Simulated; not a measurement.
# The substitutional impurity Sb_Br in ThBr4 (I4_1/amd) at charge 0, part 2 of 2

One charge state (0) of a substitutional impurity in ThBr4 (I4_1/amd), run in a cell of 40 host atoms with 1 Br taken out and 1 Sb put in.

Plane-wave PAW DFT, PBEsol and r2SCAN; relaxation and single points of a defect supercell.

So far: Set-up; Relaxation, PBEsol.

## Step 2: Relaxation, PBEsol (continued)

Level of this step: plane-wave PAW DFT, PBEsol; relaxation of all atoms of a defect supercell.

Relaxation path:

```csv
step,energy less that of the first step (eV),largest force component (eV/Å)
1,0.0000,1.5001
2,-0.6298,0.8718
3,-0.9904,0.4828
4,-0.9733,1.4552
5,-1.1066,0.1650
6,-1.1173,0.1020
7,-1.1260,0.0236
8,-1.1275,0.0175
```

Relaxation step 4 was tried and not accepted.

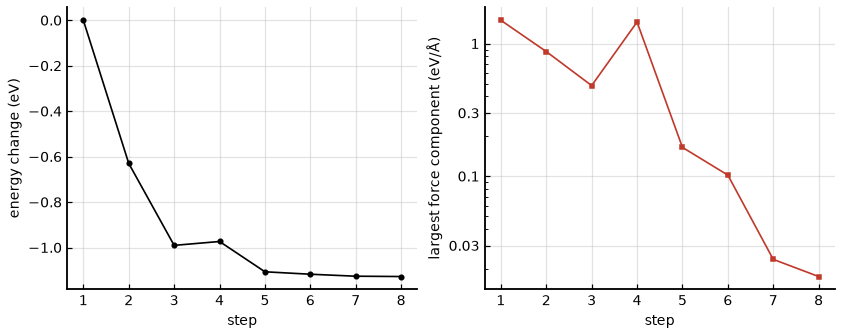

Energy and largest force along the relaxation.

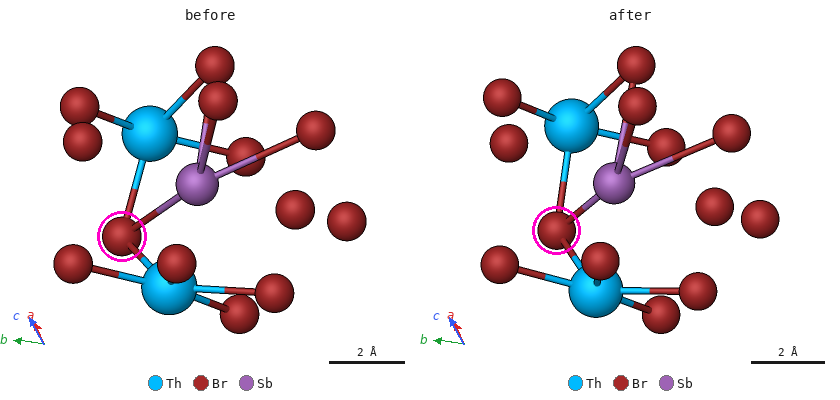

Before and after: the atoms that start within 5 Å of the centre. Br24, which moves most, is ringed if it is among them. Bonds to atoms that aren't drawn are left out.

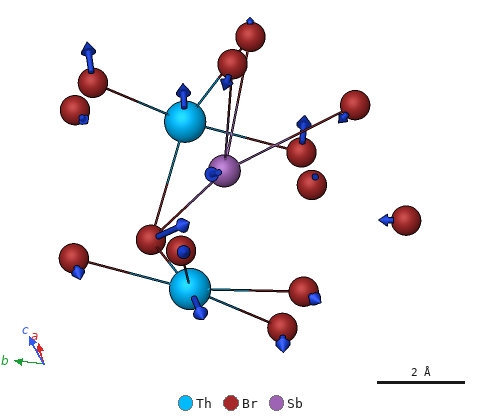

Displacements in the relaxation from the typed sites near the centre, exaggerated, the mean shift taken out; the longest in the cell stands for 0.46 Å. Bonds to atoms that aren't drawn are left out.

The atoms that moved most (Å, from the sites as typed, ahead of the random displacement, the mean shift of all atoms taken out):

```csv
atom,dx,dy,dz,length
Br24,-0.043,0.062,-0.449,0.456
Th7,-0.001,-0.232,-0.253,0.344
Br39,0.038,0.277,0.117,0.303
Br16,-0.030,0.271,0.116,0.296
Sb11,-0.019,0.021,0.260,0.262
Th4,0.006,0.231,0.104,0.253
Br34,0.045,-0.197,-0.066,0.213
Br32,0.010,-0.181,0.057,0.190
```

The relaxed structure:

```xyz
40
Lattice="0.0000 8.8967 7.9510 8.8967 0.0000 7.9510 8.8967 8.8967 0.0000" Properties=species:S:1:pos:R:3 pbc="T T T"
Th   13.3654    8.8952    5.9582
Th    8.8989    4.4489    9.9879
Th    4.4222    8.8938    5.9508
Th    8.9005   13.5787   10.0376
Th   -0.0029    0.0411   -0.0278
Th    4.4410    4.4653    4.0188
Th    8.8930    8.6672    7.6926
Th   13.3483   13.3629   11.9694
Br    8.8767    2.7949    7.3921
Br    4.2711    7.2729    3.4074
Sb    8.8753   11.7222    7.6127
Br   13.5001   16.1726   11.3641
Br   10.5823    8.8538    5.2301
Br    6.1111    4.4468    9.3905
Br   10.5188    9.0160   13.2860
Br    6.0630   13.6191    9.4565
Br    7.2398    4.3140    4.6287
Br   11.6786    8.7770    8.4534
Br   16.1682   13.2705   12.5976
Br    2.7993    8.8904    8.5331
Br   13.2957    6.0773    6.5613
Br    8.8779   10.5818    2.5970
Br    4.4618    6.0780    6.5581
Br    8.8511   10.6091   10.0775
Br    8.8985    7.4262    2.5914
Br   13.2476   11.6763    6.6006
Br    8.9030    7.2649   10.4564
Br    4.5669   11.6744    6.5950
Br   14.9883    8.8636    8.5327
Br    1.6220    4.3362    4.6504
Br    6.1035    8.7401    8.4464
Br   10.5514   13.1671   12.5718
Br    4.4937    1.6780    3.3750
Br    8.9388    5.9010    7.2863
Br   13.3155   10.5758   11.3193
Br    8.9112   15.0545    7.3476
Br   11.6875    4.4195    9.3976
Br    7.2043    8.8304    5.2307
Br   11.7331   13.6249    9.4572
Br    7.2687    9.0069   13.2906
```

The largest force component ends at 0.0175 eV/Å, within the tolerance of 0.02 eV/Å. The energy fell by 1.13 eV, counted from the randomly displaced start.

Neighbours of Sb11 at the end:

```csv
atom,distance (Å)
Br24,2.705
Th4,3.054
Th7,3.056
Br36,3.343
Br30,3.709
Br19,3.710
Br16,3.861
Br39,3.897
```

## Step 3: Single point on the relaxed structure

This run also reports how far each state near the gap is spread.

File q0.point/input.yaml:

```yaml
crystal:
  checkpoint: "../q0.relax.run"
  host: checkpoint
basis:
  ecutwfc: 420
  xc_grid: 2
hamiltonian:
  xc: pbesol
kpoints:
  mp_grid: { grid: [1, 1, 1], shift: [0.25, 0.25, 0.25] }
scf:
  occupations: { method: fixed }
  max_iter: 60
output:
  forces: true
  eigenvalues: true
  charged_corrections:
    epsilon: [4.86, 4.86, 4.38]
    static_epsilon: [12.44, 12.44, 7.43]
    defect_position: [0.620135, 0.305258, 0.694742]
  eigenstates: { localisation: true }
  populations: true
  band_densities: [{ bands: [v1, v1] }, { bands: [c1, c1] }]
  write_density: true
  write_potential: true
  volumetric_format: npy
checkpoint:
  read: "../q0.relax.run"
  write: "../q0.point.run"
  compress: false
  write_wavefunctions: false
  write_every: 100000
```

The run is started by

```sh
dft run input.yaml --threads 4 --pin off --max-ram 7536MiB --backend cpu --events-out ev --progress --plain --runs-dir out
```

Numbers of over 12 decimals in the logs are rounded to 6 here.

What it wrote:

```text
[...]
crystal.checkpoint: the structure is that of <dir>, a `relax` run, at its step 8: its result, under pbesol at a charge of 0 e; 40 atoms read, 0 with a starting moment; crystal.structure_sha256 for this input is
Th: projections on atomic orbitals take those of the free atom [Xe 4f14 5d10] 5f0 6s2 6p6 6d2 7s2, of charge +0.00 (hamiltonian.pseudopotentials.projection_atoms); [...]
[...]
Crystal: 40 atoms, lattice volume = 1258.656 Å³
Basis set: ecut = 420 eV, 24547 PW (Γ), exchange–correlation on 160×160×180 points (8 copies of the dense FFT grid, shifted against one another)
Bands: 204, of which v1, the nominal top of the filled ones, is band 164 counted from 1 (163 counted from 0)
Symmetry: 1 space group operations
[...]
k-points: 1
[...]
Stability of the state it starts from, as read at its close in the unpolarized treatment: not read negative (Ritz values of 1 − χ₀K, real part plus size of imaginary part, from 1.1 to 1.3, by its mixing steps under no symmetry)
[...]
SCF iter   1: F=—  HF=-195753.015858 eV  |F-HF|=—  |Δ(HF+E_count)|=         —  Δρ=8.44e-7  dr2=2.00e-8  ethr=1.93e-11  ⟨swp⟩=3.0  Hψ=505  notcnv=0
[...]
SCF iter   2: F=-195753.015858 eV  HF=-195753.015858 eV  |F-HF|=6.23e-9  |Δ(HF+E_count)|=   4.86e-9  Δρ=4.81e-7  dr2=6.93e-9  ethr=6.10e-12  ⟨swp⟩=14.0  Hψ=1349  notcnv=0
SCF 1 converged in 2 iterations: F = -195753.015858 eV  dr2 = 6.93e-9
[...]
SCF converged after 2 iterations
Free energy (F): -195753.015858 eV
[...]
Internal energy: -195753.015858 eV  (E = F + TS)
E sigma→0 (E₀):  -195753.015858 eV
Fermi energy:    6.380916 eV
[...]
--- Forces (eV/Å), atoms counted from 1 ---
  atom   1  Th    -0.01064305    -0.00175012    -0.00084908
  atom   2  Th    -0.00026879     0.00294532     0.00576988
  [... 1 atom left out ...]
  atom   4  Th     0.00181347    -0.00309283    -0.00389058
  [... 2 atoms left out ...]
  atom   7  Th     0.00140818     0.01749130    -0.00179137
  [... 3 atoms left out ...]
  atom  11  Sb     0.00158660    -0.00377378     0.00048390
  [... 1 atom left out ...]
  atom  13  Br     0.00372096     0.00076330     0.00161129
  [... 2 atoms left out ...]
  atom  16  Br    -0.00418367     0.00378958     0.00392798
  [... 2 atoms left out ...]
  atom  19  Br    -0.00085657    -0.00160010     0.00482808
  [... 4 atoms left out ...]
  atom  24  Br    -0.00189494     0.00037255     0.00168080
  [... 5 atoms left out ...]
  atom  30  Br     0.00180024    -0.00041633    -0.00175501
  [... 5 atoms left out ...]
  atom  36  Br     0.00120758     0.00579769    -0.00044915
  [... 1 atom left out ...]
  atom  38  Br    -0.00272185    -0.00119092     0.00144835
  [... 2 atoms left out ...]
  max |Σ_I F_I| component: 2.56e-5 eV/Å
--- Band table (eV) ---
[...]
--- Löwdin populations: 40 sites ---
  site symbol       q [e]
     0     Th     11.5586
     1     Th     11.5660
  [... 1 atom left out ...]
     3     Th     11.6808
  [... 2 atoms left out ...]
     6     Th     11.6799
  [... 3 atoms left out ...]
    10     Sb     14.9384
  [... 1 atom left out ...]
    12     Br      7.0654
  [... 2 atoms left out ...]
    15     Br      7.0758
  [... 2 atoms left out ...]
    18     Br      7.0960
  [... 4 atoms left out ...]
    23     Br      6.9524
  [... 5 atoms left out ...]
    29     Br      7.0951
  [... 5 atoms left out ...]
    35     Br      7.0576
  [... 1 atom left out ...]
    37     Br      7.0619
  [... 2 atoms left out ...]
  spilling = 0.003312 (of n_electrons = 328.000000)
--- Band densities, each state counted as filled ---
  window                                       electrons  max residual (eV)  cut levels
  bands: [v1, v1]                               2.000000             2.3e-9           0
  bands: [c1, c1]                               2.000000             6.8e-5           0
```

Wall time 11 s (4 threads of Arm Neoverse V2, shared host); peak memory 1.7 GiB; 43 s of CPU time.

States next to the filling edge at the first k-point, on the run's own zero (eigenstates.tsv). The participation number counts the atoms that a state is spread over, of 40; bands count from 0.

```csv
spin,band,energy (eV),occupation,participation,largest share on,share
both,158,4.256,2.00,27.2,Br37,0.07
both,159,4.271,2.00,20.5,Br10,0.11
both,160,4.314,2.00,18.2,Br16,0.12
both,161,4.543,2.00,27.7,Br9,0.06
both,162,5.495,2.00,3.5,Sb11,0.50
both,163,6.381,2.00,2.8,Sb11,0.58
both,164,7.258,0.00,4.9,Sb11,0.38
both,165,7.718,0.00,11.0,Th1,0.14
both,166,7.779,0.00,8.5,Th2,0.18
both,167,7.782,0.00,8.7,Th3,0.16
both,168,7.794,0.00,8.5,Th2,0.18
```

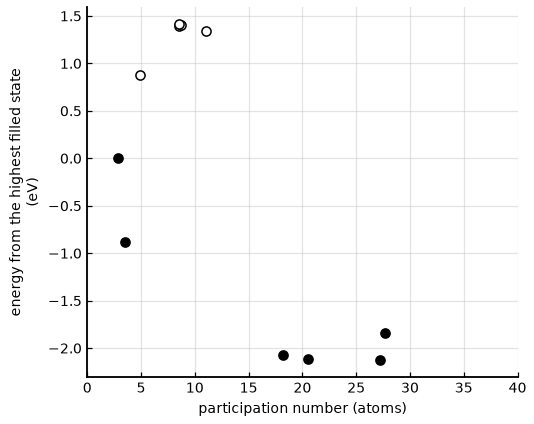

States next to the filling edge at the first k-point: energy against spread. Filled marks are occupied, open marks empty.

Under PBEsol at one point at (¼, ¼, ¼), the highest filled state is spread over 3 of 40 atoms, and the lowest empty one, 0.88 eV above it, is spread over 5 of 40 atoms.

Löwdin populations of the atoms near the centre, and their excess over far atoms of the same element, which can also hold differences between inequivalent host sites (the log counts sites from 0):

```csv
atom,distance from the centre (Å),electrons,excess
Sb11,0.26,14.938,-
Br24,2.93,6.952,-0.122
Th7,3.05,11.680,0.113
Th4,3.27,11.681,0.114
Br36,3.36,7.058,-0.016
Br30,3.51,7.095,0.021
Br19,3.53,7.096,0.022
Br13,3.93,7.065,-0.009
```

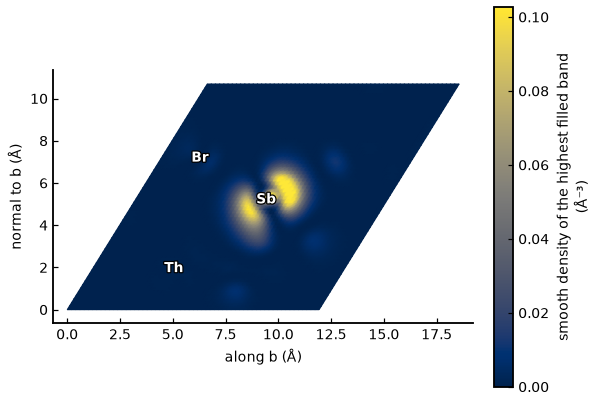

Smooth density of the highest filled band in the bc plane at fractional x = 0.620, through the centre, with atoms of Th and Sb and Br within 0.45 Å of it.

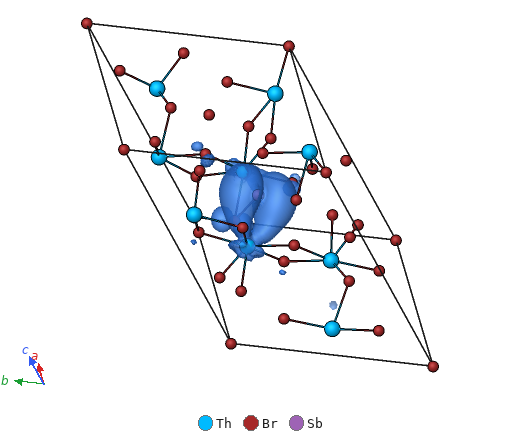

Surface of smooth density of the highest filled band = 0.012 Å⁻³, which holds about 70 % of the integral of its size. Bonds to atoms that aren't drawn are left out.

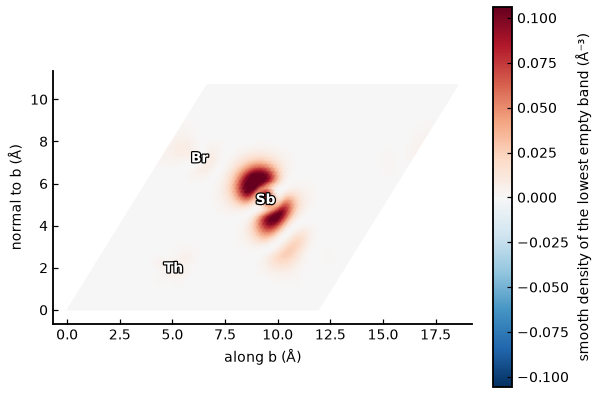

Smooth density of the lowest empty band in the bc plane at fractional x = 0.620, through the centre, with atoms of Th and Sb and Br within 0.45 Å of it.

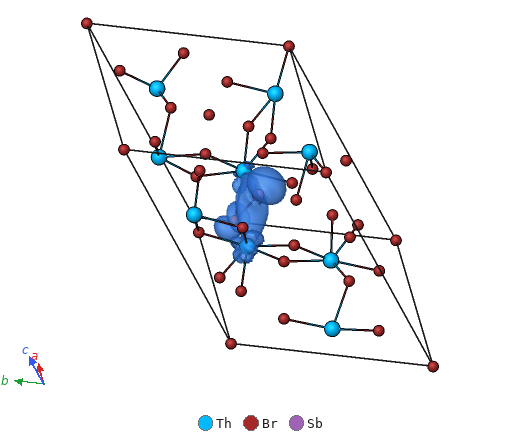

Surface of smooth density of the lowest empty band = 0.032 Å⁻³, which holds about 50 % of the integral of its size. Bonds to atoms that aren't drawn are left out.

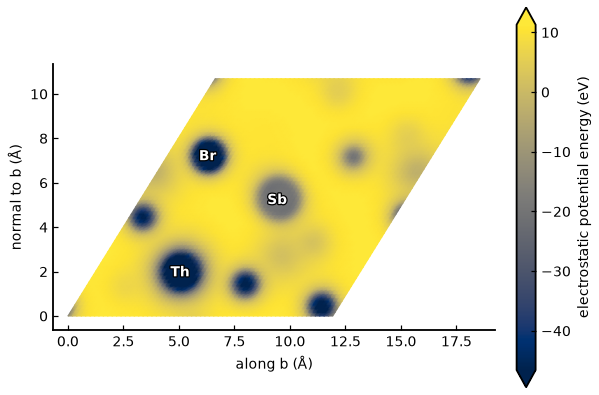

Electrostatic potential energy in the bc plane at fractional x = 0.620, through the centre, with atoms of Th and Sb and Br within 0.45 Å of it. With pseudopotentials it is smooth inside the atoms' cores, unlike the true potential.

## Step 4: Single point, r2SCAN

r2SCAN on the same structure is run to see how far the result rests on the functional, though not on the errors that semilocal functionals share. This run also reports how far each state near the gap is spread.

q0.r2scan/input.yaml, as its differences from q0.point/input.yaml of step 3:

```diff
@@ -4,6 +4,6 @@
 basis:
-  ecutwfc: 420
+  ecutwfc: 500
   xc_grid: 2
 hamiltonian:
-  xc: pbesol
+  xc: r2scan
 kpoints:
@@ -11,3 +11,3 @@
 scf:
-  occupations: { method: fixed }
+  occupations: { method: fermi_dirac, width: 0.01 }
   max_iter: 60
@@ -26,5 +26,5 @@
   volumetric_format: npy
+  elf: true
 checkpoint:
-  read: "../q0.relax.run"
-  write: "../q0.point.run"
+  write: "../q0.r2scan.run"
   compress: false
```

What it wrote:

```text
[...]
Crystal: 40 atoms, lattice volume = 1258.656 Å³
Basis set: ecut = 500 eV, 31905 PW (Γ), exchange–correlation on 180×180×192 points (8 copies of the dense FFT grid, shifted against one another)
Bands: 204, of which v1, the nominal top of the filled ones, is band 164 counted from 1 (163 counted from 0)
Symmetry: 1 space group operations
[...]
k-points: 1
[...]
SCF iter   1: F=—  HF=-199109.009282 eV  |F-HF|=—  |Δ(HF+E_count)|=         —  Δρ=8.33e-3  dr2=2.82e0  dr2_τ=2.14e-1  ethr=1.77e-3  ⟨swp⟩=7.0  Hψ=854  notcnv=0  defer=20
[...]
SCF iter  10: F=-199109.014436 eV  HF=-199109.014436 eV  |F-HF|=3.96e-9  |Δ(HF+E_count)|=   2.71e-8  Δρ=5.23e-7  dr2=5.61e-9  dr2_τ=2.04e-10  ethr=3.05e-11  ⟨swp⟩=22.0  Hψ=2110  notcnv=0
SCF 1 converged in 10 iterations: F = -199109.014436 eV  dr2 = 5.61e-9
[...]
SCF converged after 10 iterations
[...]
[... 2 atoms left out ...]
  max |Σ_I F_I| component: 5.74e-4 eV/Å
--- Band table (eV) ---
[...]
--- Löwdin populations: 40 sites ---
  site symbol       q [e]
     0     Th     11.3952
     1     Th     11.4026
  [... 1 atom left out ...]
     3     Th     11.5259
[...]
6     Th     11.5256
[...]
10     Sb     14.9599
  [... 1 atom left out ...]
    12     Br      7.1087
[...]
15     Br      7.1185
[...]
18     Br      7.1404
  [... 4 atoms left out ...]
    23     Br      6.9947
  [... 5 atoms left out ...]
    29     Br      7.1398
  [... 5 atoms left out ...]
    35     Br      7.1018
  [... 1 atom left out ...]
    37     Br      7.1054
  [... 2 atoms left out ...]
  spilling = 0.003165 (of n_electrons = 328.000000)
--- Band densities, each state counted as filled ---
  window                                       electrons  max residual (eV)  cut levels
  bands: [v1, v1]                               2.000000             2.8e-9           0
  bands: [c1, c1]                               2.000000             4.7e-4           0
[key lines of the parts left out:]
Free energy (F): -199109.014436 eV
Fermi energy:    6.910073 eV
```

Elapsed: 35 s, on 4 threads; peak memory 2.6 GiB; 2.3 min of CPU time.

Reading the cycles: dr2 is the Hartree energy of the density residual (eV), the measure of convergence; HF is the Harris–Foulkes estimate of the energy, which meets the free energy F at convergence.

Under r2SCAN at one point at (¼, ¼, ¼) the largest force component on this structure is 0.20 eV/Å, so it isn't at rest in these settings.

Under r2SCAN at one point at (¼, ¼, ¼), the highest filled state is spread over 3 of 40 atoms, and the lowest empty one, 1.06 eV above it, is spread over 5 of 40 atoms.

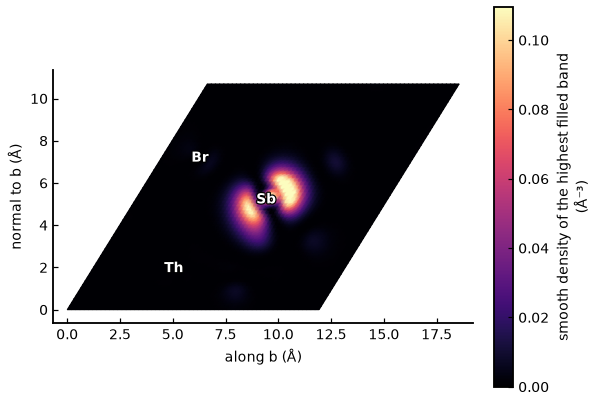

Smooth density of the highest filled band in the bc plane at fractional x = 0.620, through the centre, with atoms of Th and Sb and Br within 0.45 Å of it.

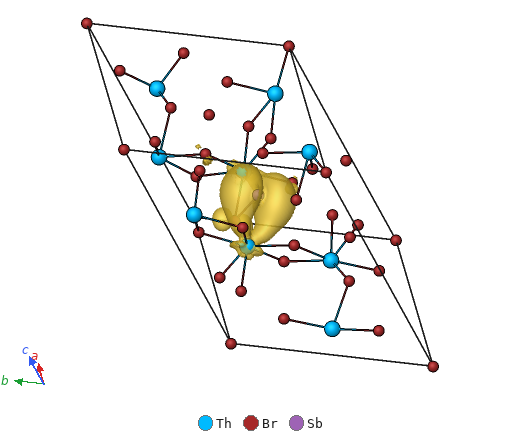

Surface of smooth density of the highest filled band = 0.014 Å⁻³, which holds about 70 % of the integral of its size. Bonds to atoms that aren't drawn are left out.

From the caveats of place-levels on the PBEsol run of this state at one point at (¼, ¼, ¼), each cut to its opening words:

- charge 0: its displacements don't fall off away from the defect: farther atoms stand 0.096 Å off the host's places

## Step 5: Summary of results

```json
{
 "charge": "0",
 "total moment": "none, the run has no spin polarisation",
 "energy gained in the first finished relaxation of this state as set up": "1.13 eV, from the randomly displaced start",
 "largest displacement from the ideal sites (PBEsol)": "0.46 Å",
 "neighbours of Sb11 (PBEsol)": "Br 2.70, Th 3.05, Th 3.06, Br 3.34, Br 3.71, Br 3.71 Å",
 "move of Sb11 off its site": "0.26 Å",
 "highest filled state at the first k-point (PBEsol, one point at (¼, ¼, ¼))": "spread over 3 of 40 atoms",
 "lowest empty state at the first k-point (PBEsol, one point at (¼, ¼, ¼))": "0.88 eV above it, spread over 5 of 40 atoms",
 "highest filled state at the first k-point (r2SCAN, one point at (¼, ¼, ¼))": "spread over 3 of 40 atoms",
 "lowest empty state at the first k-point (r2SCAN, one point at (¼, ¼, ¼))": "1.06 eV above it, spread over 5 of 40 atoms"
}
```

At charge 0 the cell relaxes by 1.13 eV from its start (a figure that depends in part on that start) in its first finished relaxation; after the last one (PBEsol) atoms stand up to 0.46 Å from the ideal sites; at the first k-point (PBEsol, one point at (¼, ¼, ¼)) the highest filled state is spread over 3 of 40 atoms and the lowest empty one lies 0.88 eV above it. place-levels (PBEsol) holds charge 0 at 0 μB (lowest) and 2 μB (0.24 eV over the lowest), and puts (0/−1) at 2.25 eV above the valence top, with a gap of 2.91 eV. The energy fell by 1.127 eV from the randomly displaced start; against the sites as typed, Br24 ends farthest off, by 0.46 Å, once the mean shift is taken out. Limits (PBEsol results): one k-point off the zone centre stands for the whole zone; PBEsol makes the gap too small and tends to spread out bound carriers; spin–orbit coupling, which can matter with heavy atoms, is left out.

[Logs are printed without paths, hosts, clocks, repeated set-up lines and the standing remarks that a program may print on its own settings, such as how far it seeks lower states.]

[Hosts, paths, dates, database ids (printed as entryN), source tags and the programs' standing remarks are cut or masked in the printed files.]

[A defect's name tells the site on which it was built; relaxed atoms can leave that site.]

[For some hosts the program warned that the k-mesh of the response run may be too coarse for force constants and the static dielectric constant; such warnings are not shown here.]
